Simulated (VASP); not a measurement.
# ZnO (P6_3mc): a series in uniaxial stress along [0001], part 2 of 2

Wanted: the response of ZnO to uniaxial stress along [0001], as a table, with a fit that predicts a row left out.

VASP 6.6.1, plane waves and PAW; the level of theory is named at each step.

So far: The structure; Relax the crystal, LDA; Strain across the axis, LDA; Band edges, TB-mBJ with spin-orbit coupling.

## (4) Band edges, TB-mBJ with spin-orbit coupling (continued)

Level of this step: TB-mBJ, spin-orbit coupling; plane waves and PAW (Zn, O) (VASP).

From OUTCAR (step 4):

```text
  LATTYP: Found a hexagonal cell.
 ALAT       =     3.2109236700
 C/A-ratio  =     1.5838139865

 Subroutine GETGRP returns: Found 12 space group operations
 (whereof  6 operations were pure point group operations)

The static configuration has the point symmetry C_3v.
 The point group associated with its full space group is C_6v.

 Found     60 irreducible k-points:

   k-points           NKPTS =     60   k-points in BZ     NKDIM =     60   number of bands    NBANDS=     46

   dimension x,y,z NGX =    28 NGY =   28 NGZ =   42
   dimension x,y,z NGXF=    56 NGYF=   56 NGZF=   84

   ENCUT  =  600.0 eV  44.10 Ry    6.64 a.u.   6.41  6.41 10.16*2*pi/ulx,y,z

   NELECT =      36.0000    total number of electrons

 E-fermi :   3.4357

 k-point     1 :       0.0000    0.0000    0.0000
  band No.  band energies     occupation
    ...
     32       3.0847      1.00000
     33       3.1951      1.00000
     34       3.1951      1.00000
     35       3.2539      1.00000
     36       3.2539      1.00000
     37       5.8431      0.00000
     38       5.8431      0.00000
     39      10.5550      0.00000
     40      10.5550      0.00000
     41      13.4575      0.00000
    ...

 k-point     2 :       0.1111   -0.0000    0.0000
  band No.  band energies     occupation
    ...
     32       2.7998      1.00000
     33       2.9953      1.00000
     34       3.0290      1.00000
     35       3.1331      1.00000
     36       3.1475      1.00000
     37       6.4577      0.00000
     38       6.4586      0.00000
     39      11.0349      0.00000
     40      11.0471      0.00000
     41      13.4174      0.00000
    ...

  Total     -225.1860835   -225.1860834   -224.2431263      0.0000000     -0.0000000      0.0000000
  in kB    -7945.6124727  -7945.6124679  -7912.3405567      0.0000000     -0.0000000      0.0000000
  external PRESSURE =   -7934.5218324 kB  Pullay stress =       0.0000000 kB

 POSITION                                       TOTAL-FORCE (eV/Angst)
 -----------------------------------------------------------------------------------
     -0.00000      1.85383      5.08033        -0.000000     -0.000000      0.155464
      1.60546      0.92691      2.53758         0.000000     -0.000000      0.155464
     -0.00000      1.85383      1.94784         0.000000     -0.000000     -0.155464
      1.60546      0.92691      4.49059         0.000000      0.000000     -0.155464
 -----------------------------------------------------------------------------------
    total drift:                               -0.000000      0.000000      1.367752

  FREE ENERGIE OF THE ION-ELECTRON SYSTEM (eV)
  ---------------------------------------------------
  free  energy   TOTEN  =       -48.4845096526 eV

  energy  without entropy=      -48.4845096526  energy(sigma->0) =      -48.48450965

 Spin-Orbit-Coupling matrix elements
 Ion:    1  E_soc:     -0.0066337
 Ion:    2  E_soc:     -0.0066337
 Ion:    3  E_soc:     -0.0001898
 Ion:    4  E_soc:     -0.0001898

[... 1 part as in an earlier step ...]

[... 7 further parts left out ...]
```

## (5) The table

Runs beyond LDA use the data sets made with LDA; this shifts their levels slightly, and their total energies have another zero (at TB-mBJ, which has no energy functional, they mean nothing).

The other members went through these steps as far as the tables show, with the same cutoff and, step by step, the same mesh; 39 runs are not shown. The session took 3.5 core hours (wall time by ranks) on a shared machine.

```csv
strain along the axis (%),strain across the axis (%),"stress along the axis, tension positive (GPa)",energy above the unstrained row (meV/atom),"gap on the mesh, LDA (eV)"
-2.000,0.714,-2.871,2.304,0.843
-1.500,0.537,-2.208,1.344,0.833
-1.000,0.363,-1.467,0.645,0.822
-0.500,0.188,-0.741,0.191,0.811
0,0.011,-0.051,0.000,0.800
0.500,-0.161,0.725,0.099,0.789
1.000,-0.329,1.523,0.461,0.777
1.500,-0.502,2.344,1.117,0.764
2.000,-0.665,3.224,2.031,0.751
```

Slopes at zero strain, from cubics through all rows: strain ratio -0.348, stress over strain 149 GPa.

Band edges at TB-mBJ with spin-orbit coupling, counted from the valence-band top at Γ, spin-orbit pairs averaged, with one row partly withheld:

```
strain along the axis (%)  gap (eV)  conduction band at Γ (eV)  lowest conduction level on M–L (eV)  second valence level below the top (eV)  third valence level below the top (eV)
                   -2.000     2.593                      2.593                                7.398                                    0.060                                   0.182
                   -1.500     2.589                      2.589                                7.391                                    0.059                                   0.169
                   -1.000     2.584                      2.584                                7.381                                    0.058                                   0.160
                   -0.500     2.578                      2.579                                7.372                                    0.056                                   0.152
                        0     2.571                      2.571                                7.360                                    0.055                                   0.143
                    0.500     2.564                      2.564                                7.348                                    0.054                                   0.137
                    1.000         ?                          ?                                7.334                                    0.053                                   0.133
                    1.500     2.544                      2.544                                7.320                                    0.051                                   0.130
                    2.000     2.532                      2.532                                7.305                                    0.050                                   0.130
```

Conduction masses, in electron masses:

| strain along the axis (%) | conduction mass at Γ, along the axis | conduction mass at Γ, across it |
| --- | --- | --- |
| -2.000 | 0.332 | 0.331 |
| -1.500 | 0.331 | 0.330 |
| -1.000 | 0.331 | 0.331 |
| -0.500 | 0.316 | 0.324 |
| 0 | 0.321 | 0.334 |
| 0.500 | 0.323 | 0.337 |
| 1.000 | 0.317 | 0.334 |
| 1.500 | 0.316 | 0.340 |
| 2.000 | 0.311 | 0.335 |

## (6) Fit and prediction

The quantity to fit is the conduction level at Γ above the mean of the three top valence levels at TB-mBJ with spin-orbit coupling: 2.673, 2.665, 2.657, 2.648, 2.638, 2.627, 2.605, 2.592 eV in the rows shown.

Fitting a parabola to the 8 known rows (e: strain in %) gives E = − 0.001291 e² − 0.02022 e + 2.638 in eV; the residuals are 2.0e-4 eV r.m.s.

At e = 1 this predicts 2.6164 eV.

## (7) Prediction against calculation

The calculation gives 2.6157 eV, so the prediction is 0.0007 eV too high, more than twice the residual of the fit.

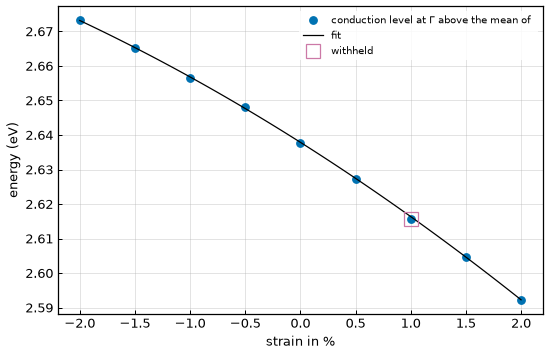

The rows, the fit and the withheld row.

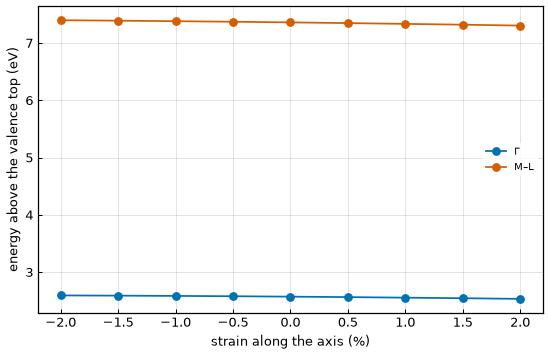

Conduction valleys at TB-mBJ with spin-orbit coupling.

## (8) What came out

| Item | Value |
| --- | --- |
| Poisson ratio | 0.348 |
| Young's modulus along the axis | 149 GPa |
| gap of the unstrained cell, TB-mBJ with spin-orbit coupling | 2.57 eV |
| slope at zero strain of the conduction level at Γ above the mean of the three top valence levels, TB-mBJ with spin-orbit coupling | -20 meV per % |
| error of the predicted row | 0.7 meV |

What this shows: As a check, the curvature of the energy gives 155 GPa for the same modulus (energy per volume = E/2 × strain²), 4 % from the slope of the stress. The energy also has a linear term worth 0.13 GPa that the stress column lacks, a mark of the finite basis. At TB-mBJ with spin-orbit coupling the lowest conduction valley is Γ throughout, and the gap runs between 2.53 and 2.59 eV. Hole masses are left out throughout, since the top bands are degenerate or cross in many series; of conduction masses, those of the Γ, L and (for Si and Ge under (001) strain) Δ valleys are kept where they change by under an eighth between rows. A measured gap of unstrained ZnO is 3.4 eV (arxiv:0805.4641, fundamental direct gap at Gamma, experimental literature value, temperature not given); the static gaps here belong to the lattice relaxed at LDA. TB-mBJ is a potential fitted for gaps; it has no energy functional, so its total energies and forces mean nothing, and its bands tend to come out too narrow. Temperature, zero-point motion and excitons are left out.

Measured cost of this study's runs, whether or not they are used above (VASP, ZnO, 4 atoms, cutoff 600 eV), on shared hosts:

| run | level | k-mesh | hardware | runs | wall time |
| --- | --- | --- | --- | --- | --- |
| cell relaxation | LDA | 11×11×6 | 8 MPI ranks of Intel Xeon 6975P-C (Granite Rapids) | 2 | 6.8 to 42 s each |
| relaxation of atoms | LDA | 11×11×6 | 2 MPI ranks of Intel Xeon 6975P-C (Granite Rapids) | 31 | 19 to 64 s each |
| SCF and bands | TB-mBJ, spin-orbit | 9×9×5 | 2 MPI ranks of Intel Xeon 6975P-C (Granite Rapids) | 9 | 7.4 to 11 min each |

[Lines on the potential files, build, host, timing and source positions are cut from VASP's logs without a mark.]

[Logs are printed without paths, hosts, clocks, repeated set-up lines and the standing remarks that a program may print on its own settings, such as how far it seeks lower states.]

[Hosts, paths, dates, database ids (printed as entryN), source tags and the programs' standing remarks are cut or masked in the printed files.]

[In band tables of VASP the shares of atoms and orbitals are scaled to a sum of 1 inside the atoms' spheres.]
